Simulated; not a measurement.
**Run report: CuO₂, single-point calculation**

System: CuO₂ (Pmmm, 3 atoms in the cell).
Method: DFT PBE+U+D3(BJ), scalar-relativistic, plane waves, PAW, Ueff = 4 eV on Cu d, spin-polarised.

The structure derives from a Materials Project entry. Figures and captions count atoms from 1; the log counts them from 0 in places.

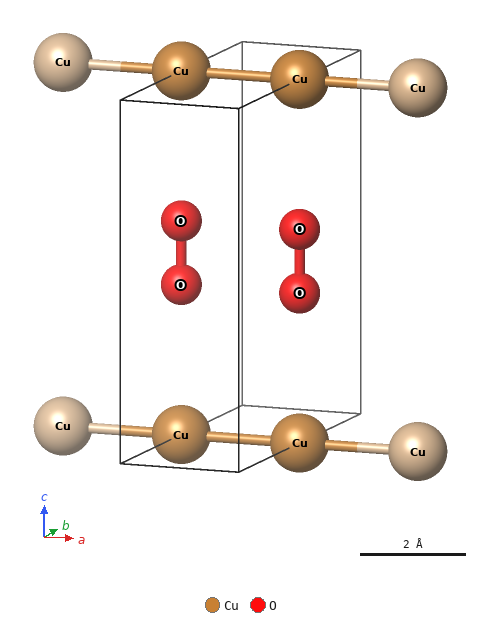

**Figure 1.** The structure (ball-and-stick view of the cell of the calculation, seen slightly off an axis; neighbours outside the cell are drawn fainter). An atom can appear more than once, as a periodic image.

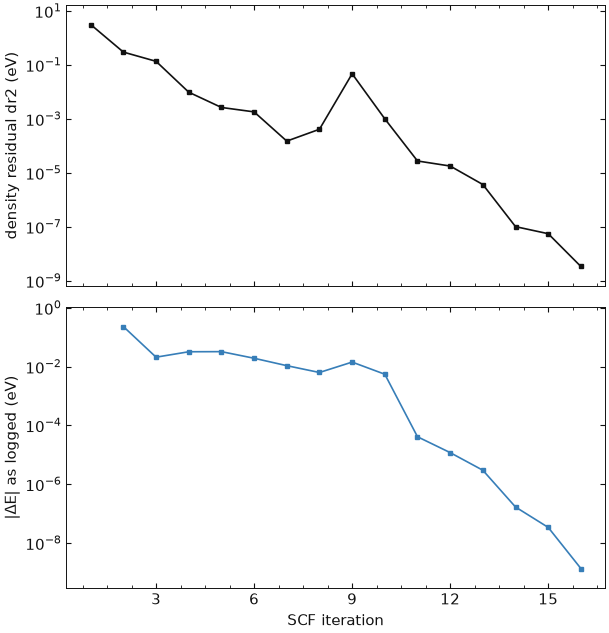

**Figure 2.** Convergence of the self-consistent field: density residual dr2 and size of the energy change against the SCF iteration. The residual falls unevenly and jumps up by a factor of two or more 2 times on the way down.

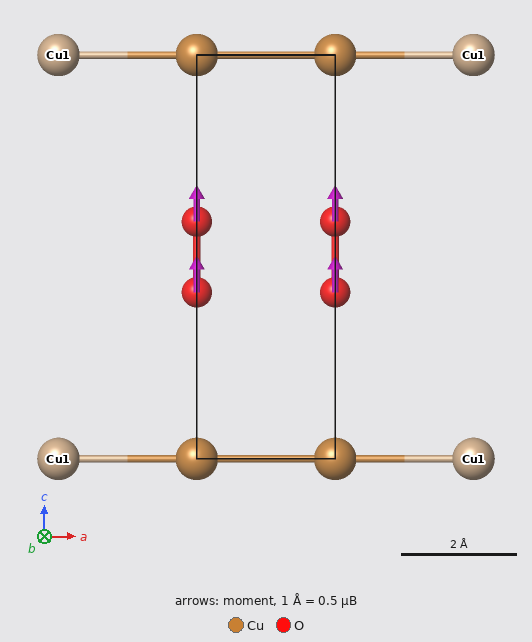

**Figure 3.** Magnetic moments of the sites as pink arrows (ball-and-stick view of the cell of the calculation, along the b axis; neighbours outside the cell are drawn fainter; atoms are numbered from 1 in the order of the input); small moments hardly show. The run is collinear, so the axis drawn is arbitrary. Site moments: O2, O3 (0.32 μB). They are counted near the atoms and needn't add up to the moment of the cell.

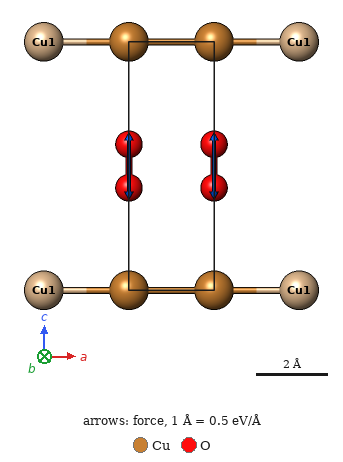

**Figure 4.** Forces on the atoms as blue arrows (ball-and-stick view of the cell of the calculation, along the b axis; neighbours outside the cell are drawn fainter; atoms are numbered from 1 in the order of the input). The largest act on O2, O3 (0.80 eV/Å). The geometry is not a stationary point of this energy.

These pictures come from the run below.

## Input file
```yaml
crystal:
  lattice:
    - [2.421291, 0.0, 0.0]
    - [0.0, 6.445952, 0.0]
    - [0.0, 0.0, 7.067043]
  atoms:
    - { symbol: Cu, position: [0.0, 0.5, 0.0] }
    - { symbol: O, position: [0.0, 0.5, 0.412435], spin: 1.0 }
    - { symbol: O, position: [0.0, 0.5, 0.587565], spin: 1.0 }
basis:
  ecutwfc: 420
kpoints:
  mp_grid: { grid: [8, 4, 4] }
hamiltonian:
  xc: pbe
  dispersion: d3bj
  hubbard: { sites: [{ species: Cu, l: d, u_eff: 4.0 }] }
scf:
  occupations: { method: gaussian, width: 0.1 }
  lower_state_search: "off"
output:
  forces: true
  stress: true
  eigenvalues: true
  populations: true
magnetization:
  spin_polarized: true
```

Run as:
```bash
dft run input.yaml --threads 2 --pin off --max-ram 5120MiB --backend cpu --events-out ev --progress --plain --runs-dir out
```

## Log
```
Cu: projections on atomic orbitals take those of the free atom [Ne] 3s2 3p6 3d10 4s1, of charge +0.00 (hamiltonian.pseudopotentials.projection_atoms); the dataset's partial waves leave at most 2.0e-6 of an orbital's norm unspanned inside its sphere
O: projections on atomic orbitals take those of the free atom [He] 2s2 2p4, of charge +0.00 (hamiltonian.pseudopotentials.projection_atoms); the dataset's partial waves leave at most 1.9e-8 of an orbital's norm unspanned inside its sphere
Engine: dft, aarch64-unknown-linux-gnu
Pseudopotentials: kind: paw
Pseudopotential: Cu, paw, valence charge 19, recommended cutoff 420 eV (normal), Cu.paw
Pseudopotential: O, paw, valence charge 6, recommended cutoff 420 eV (normal), O.paw
Functional definition: PBE
  parameter kappa = 0.804
  parameter beta = 0.06672455060314922
  exchange = pbe_x(kappa = kappa, mu = beta*pi^2/3)
  correlation = pbe_c(beta = beta)
Crystal: 3 atoms, lattice volume = 110.299 Å³
Basis set: ecut = 420 eV, 2127 PW (Γ), exchange–correlation on 36×90×96 points (8 copies of the dense FFT grid, shifted against one another)
Bands: 21, of which v1, the nominal top of the filled ones, is band 16 counted from 1 (15 counted from 0)
Symmetry: 8 space group operations
Space group: Pmmm (ITA 47), of the structure as read, at distance tolerance 4.8e-5 Å
Magnetic group: BNS 47.249 (UNI 347), of the structure as read, at distance tolerance 4.8e-5 Å
k-points: 45 of 128
Non-local potential: Cu, projectors of the file, l = 0: 3, l = 1: 2, l = 2: 3, l = 3: 1
Non-local potential: O, projectors of the file, l = 0: 2, l = 1: 2, l = 2: 1
PAW form: soft (Blöchl's): semilocal exchange-correlation on the pseudo side does not see the compensation charge
PAW one-centre angular grid: Cu, 590 points (default); XC on 64 Gauss nodes
PAW one-centre angular grid: O, 110 points (default); XC on 64 Gauss nodes
Initial density: superposition of atomic densities (neutral atoms: chi_scale 0, normalization atom)
Starting moments: Σ|m| = 2 μB on 2 of 3 sites
Initial wavefunctions: pseudopotential atomic-orbital guess
Functional: x = pbe(κ = 0.804, μ = 0.2195149727645171), c = pbe(β = 0.06672455060314922)
SCF iter   1: F=—  HF=-7753.044329 eV  |F-HF|=—  |Δ(HF+E_count)|=         —  Δρ=3.55e-2 (↑3.55e-2 ↓3.35e-2)  dr2=3.16e0  dr2_m=3.95e-1  M=1.286 μB ∫|m|=1.297 μB  β_m=0.30  ethr=3.10e-3  ⟨swp⟩=5.2  Hψ=8521  notcnv=0
preconditioner: auto → none  [metal: Δε(μ)=0.020 eV  Ē_g=9.911 eV  σ=0.100 eV  W_gap=0.11  n_scr=20 (ndim 8)  ℏωp=16.2 eV  f_vac=0.538  D(μ)=3.99/eV (n_scr^D=20)  sad-step TF]
SCF iter   2: F=—  HF=-7752.813634 eV  |F-HF|=—  |Δ(HF+E_count)|=   2.31e-1  Δρ=2.26e-2 (↑2.26e-2 ↓1.82e-2)  dr2=3.01e-1  dr2_m=2.69e-1  M=1.233 μB ∫|m|=1.363 μB  β_m=0.30  ethr=3.10e-3  ⟨swp⟩=2.4  Hψ=3791  notcnv=0  defer=74
SCF iter   3: F=—  HF=-7752.834659 eV  |F-HF|=—  |Δ(HF+E_count)|=   2.10e-2  Δρ=1.57e-2 (↑1.57e-2 ↓1.35e-2)  dr2=1.37e-1  dr2_m=1.61e-1  M=1.151 μB ∫|m|=1.322 μB  β_m=0.30  ethr=9.70e-4  ⟨swp⟩=2.1  Hψ=3726  notcnv=0  defer=70
SCF iter   4: F=—  HF=-7752.866800 eV  |F-HF|=—  |Δ(HF+E_count)|=   3.21e-2  Δρ=1.12e-2 (↑1.12e-2 ↓9.60e-3)  dr2=9.83e-3  dr2_m=1.05e-1  M=1.090 μB ∫|m|=1.289 μB  β_m=0.30  ethr=4.43e-4  ⟨swp⟩=2.0  Hψ=3122  notcnv=0  defer=70
SCF iter   5: F=—  HF=-7752.899222 eV  |F-HF|=—  |Δ(HF+E_count)|=   3.24e-2  Δρ=8.45e-3 (↑8.45e-3 ↓7.32e-3)  dr2=2.67e-3  dr2_m=6.15e-2  M=1.081 μB ∫|m|=1.275 μB  β_m=0.30  ethr=3.17e-5  ⟨swp⟩=2.2  Hψ=3314  notcnv=0  defer=70
SCF iter   6: F=—  HF=-7752.918561 eV  |F-HF|=—  |Δ(HF+E_count)|=   1.93e-2  Δρ=6.31e-3 (↑5.72e-3 ↓6.31e-3)  dr2=1.83e-3  dr2_m=3.63e-2  M=1.065 μB ∫|m|=1.255 μB  β_m=0.30  ethr=8.62e-6  ⟨swp⟩=2.0  Hψ=2994  notcnv=0  defer=69
SCF iter   7: F=—  HF=-7752.929328 eV  |F-HF|=—  |Δ(HF+E_count)|=   1.08e-2  Δρ=4.73e-3 (↑4.31e-3 ↓4.73e-3)  dr2=1.51e-4  dr2_m=2.06e-2  M=1.068 μB ∫|m|=1.255 μB  β_m=0.30  ethr=5.90e-6  ⟨swp⟩=2.0  Hψ=2542  notcnv=0  defer=64
Mixer restart at iter 7: flushing history
spin-set hold released at iteration 7 (site moments contracting): the magnetisation degrees of freedom join the quasi-Newton model from the next iteration; the mixer history was flushed
SCF iter   8: F=—  HF=-7752.935659 eV  |F-HF|=—  |Δ(HF+E_count)|=   6.33e-3  Δρ=3.84e-3 (↑3.20e-3 ↓3.84e-3)  dr2=4.15e-4  dr2_m=1.25e-2  M=1.062 μB ∫|m|=1.249 μB  β_m=0.63  ethr=4.87e-7  ⟨swp⟩=2.0  Hψ=2884  notcnv=0  defer=64
SCF iter   9: F=—  HF=-7752.949949 eV  |F-HF|=—  |Δ(HF+E_count)|=   1.43e-2  Δρ=3.39e-3 (↑1.25e-3 ↓3.39e-3)  dr2=4.73e-2  dr2_m=1.31e-3  M=1.073 μB ∫|m|=1.291 μB  β_m=0.40  ethr=4.87e-7  ⟨swp⟩=3.0  Hψ=4036  notcnv=0  defer=64  recentre
SCF iter  10: F=—  HF=-7752.944431 eV  |F-HF|=—  |Δ(HF+E_count)|=   5.52e-3  Δρ=7.39e-4 (↑2.63e-4 ↓7.39e-4)  dr2=1.01e-3  dr2_m=1.85e-4  M=1.041 μB ∫|m|=1.233 μB  β_m=0.47  ethr=4.87e-7  ⟨swp⟩=3.3  Hψ=4919  notcnv=0  defer=74
SCF iter  11: F=—  HF=-7752.944390 eV  |F-HF|=—  |Δ(HF+E_count)|=   4.12e-5  Δρ=1.45e-4 (↑1.45e-4 ↓1.30e-4)  dr2=2.77e-5  dr2_m=1.27e-5  M=1.045 μB ∫|m|=1.241 μB  β_m=0.52  ethr=4.87e-7  ⟨swp⟩=2.0  Hψ=2474  notcnv=0  defer=74
SCF iter  12: F=—  HF=-7752.944402 eV  |F-HF|=—  |Δ(HF+E_count)|=   1.19e-5  Δρ=1.13e-4 (↑8.71e-5 ↓1.13e-4)  dr2=1.80e-5  dr2_m=3.25e-6  M=1.044 μB ∫|m|=1.240 μB  β_m=0.42  ethr=8.93e-8  ⟨swp⟩=2.0  Hψ=3065  notcnv=0  defer=74
SCF iter  13: F=—  HF=-7752.944399 eV  |F-HF|=—  |Δ(HF+E_count)|=   2.99e-6  Δρ=5.79e-5 (↑2.10e-5 ↓5.79e-5)  dr2=3.71e-6  dr2_m=1.40e-6  M=1.044 μB ∫|m|=1.239 μB  β_m=0.53  ethr=5.80e-8  ⟨swp⟩=2.0  Hψ=2312  notcnv=0  defer=74
SCF iter  14: F=—  HF=-7752.944399 eV  |F-HF|=—  |Δ(HF+E_count)|=   1.68e-7  Δρ=1.10e-5 (↑5.63e-6 ↓1.10e-5)  dr2=1.02e-7  dr2_m=4.93e-8  M=1.044 μB ∫|m|=1.240 μB  β_m=0.73  ethr=1.20e-8  ⟨swp⟩=1.9  Hψ=2276  notcnv=0  defer=74
iter 15 did not close the SCF: its close was put off for a magnetic moment that had not settled (scf_convergence_deferred on its scf_iter line)
SCF iter  15: F=-7752.944399 eV  HF=-7752.944399 eV  |F-HF|=4.41e-8  |Δ(HF+E_count)|=   3.40e-8  Δρ=6.04e-6 (↑2.15e-6 ↓6.04e-6)  dr2=5.58e-8  dr2_m=1.45e-8  M=1.044 μB ∫|m|=1.240 μB  β_m=0.87  ethr=3.23e-10  ⟨swp⟩=8.0  Hψ=6549  notcnv=0
SCF iter  16: F=-7752.944399 eV  HF=-7752.944399 eV  |F-HF|=2.27e-9  |Δ(HF+E_count)|=   1.36e-9  Δρ=1.40e-6 (↑9.44e-7 ↓1.40e-6)  dr2=3.40e-9  dr2_m=1.21e-9  M=1.044 μB ∫|m|=1.240 μB  ethr=1.80e-10  ⟨swp⟩=2.0  Hψ=5022  notcnv=0
SCF 1 converged in 16 iterations: F = -7752.944399 eV  dr2 = 3.40e-9
  greatest PAW one-centre occupation: 1.000 electrons in one spin orbital (limit 2), on the Cu atom at site 0 (counted from 0), in its partial waves of l = 0
SCF converged after 16 iterations
Magnetization: 1.0436 μB (16.0218 up, 14.9782 down)
Absolute magnetization: 1.2430 μB (∫|ρ↑−ρ↓|, with the PAW one-centre terms)
Spin contamination: 0.0638 ħ² per cell (⟨S²⟩ above its minimum at these occupations)
Per-site moments (μB) at R_I (Å): [(-0.02145255003690748, 0.9987825375), (0.320209531937572, 0.5105311367433751), (0.32020953193757196, 0.5105311367433751)]
Free energy (F): -7752.944399 eV
Harris-Foulkes:  -7752.944399 eV  (|F-HF|=2.27e-9)
Internal energy: -7752.938610 eV  (E = F + TS)
E sigma→0 (E₀):  -7752.941504 eV
Entropy (-TS):   -0.005789 eV (-1.930 meV/atom)
Fermi energy:    -1.267184 eV
--- Per-component energies (eV) ---
  E_band       = -815.057969
  E_kinetic    = 642.442349
  E_local      = -9636.456450  (includes V_loc(G=0)·N_el)
  E_nonlocal   = 504.398109
  E_hartree    = 4268.872117
  E_xc         = -229.028094
  E_vxc        = -292.680715  (∫ρ·V_xc dr)
  E_hubbard    = 0.072999  (on-site DFT+U / exact-exchange correction)
  E_vhub       = -19.780376  (the Hubbard potential's part of the band-sum identity)
  E_paw        = -1992.992005  (= ΣΔE_a)
  E_vpaw       = -550.731013  (= ΣTr[D̂ρ^β])
  E_aug_tail   = 0.004911  (compensation charges beyond the density's cutoff)
  E_ewald      = -1310.081675
  E_disp       = -0.170871  (pairwise vdW)
  E_smearing   = -0.005789  (= −TS)
  E_closure    = -0.000000  (closes the sum)
  Σ components = -7752.944399   (vs F -7752.944399, Δ=0.00e0)
--- Forces (eV/Å), atoms counted from 1 ---
  atom   1  Cu     0.00000000     0.00000000     0.00000000
  atom   2  O      0.00000000     0.00000000     0.79653976
  atom   3  O      0.00000000     0.00000000    -0.79653976
  max |Σ_I F_I| component: 1.97e-31 eV/Å
--- Stress (GPa, compression-positive) ---
       -0.781184       0.000000       0.000000
        0.000000      -0.120046       0.000000
        0.000000       0.000000      -1.131537
  P = ⅓ Tr σ = -0.6776 GPa (-6.776 kbar)
--- Band table (eV; the first three rows and the last of 90) ---
  k-point 0 ↑: bands = ["-111.3262", "-68.7757", "-68.7210", "-68.6949", "-28.0801", "-16.6042", "-9.5106", "-9.2157", "-6.3874", "-5.1642", "-3.7371", "-3.6298", "-2.9952", "-2.9778", "-2.8246", "-2.2173", "-0.4003", "2.3303", "2.3616", "3.5574", "6.0958"]
  k-point 1 ↑: bands = ["-111.3262", "-68.7757", "-68.7210", "-68.6949", "-28.0796", "-16.6072", "-9.4859", "-9.2164", "-6.3876", "-5.1687", "-3.7070", "-3.6436", "-2.9952", "-2.9771", "-2.8669", "-2.3479", "-0.4015", "2.4205", "2.5839", "3.8994", "5.3530"]
  k-point 2 ↑: bands = ["-111.3262", "-68.7757", "-68.7210", "-68.6949", "-28.0790", "-16.6102", "-9.4604", "-9.2167", "-6.3876", "-5.1734", "-3.6739", "-3.6596", "-2.9952", "-2.9764", "-2.9111", "-2.4655", "-0.4023", "2.4820", "2.8012", "4.6395", "4.7446"]
  k-point 44 ↓: bands = ["-111.3109", "-68.8907", "-68.7018", "-68.6772", "-26.7296", "-14.6445", "-9.5194", "-8.1255", "-6.8446", "-4.3437", "-4.3197", "-3.3840", "-3.3778", "-2.9516", "-2.7555", "-0.2875", "2.7255", "4.7656", "7.6763", "8.9026", "9.0312"]
Occupation matrices written to [file]
--- Löwdin populations: 3 sites ---
  site symbol       q [e]    m [muB]
     0     Cu     18.8834    -0.0828
     1      O      5.9971     0.5621
     2      O      5.9971     0.5621
  spilling = 0.003949 (of n_electrons = 31.000000)
```

## Results in brief

| quantity | value |
| --- | --- |
| outcome | converged |
| space group (tolerance 0.01 Å) | Pmmm (47) |
| electrons treated | 31 |
| free energy | −7752.9444 eV |
| Fermi energy | −1.267 eV |
| gap on the k-point mesh | none (metallic) |
| net moment of the cell | 1.04 μB |
| integrated absolute moment | 1.24 μB |
| pressure | −0.68 GPa |
| largest force (length of the vector) | 0.797 eV/Å |
| hardware | 2 threads of Arm Neoverse V2, 24 GiB of memory available, shared host |
| wall time | 9.3 s (CPU time 18 s) |
| peak memory | 0.52 GiB |

## Notes

The electronic state found may not be the lowest one.
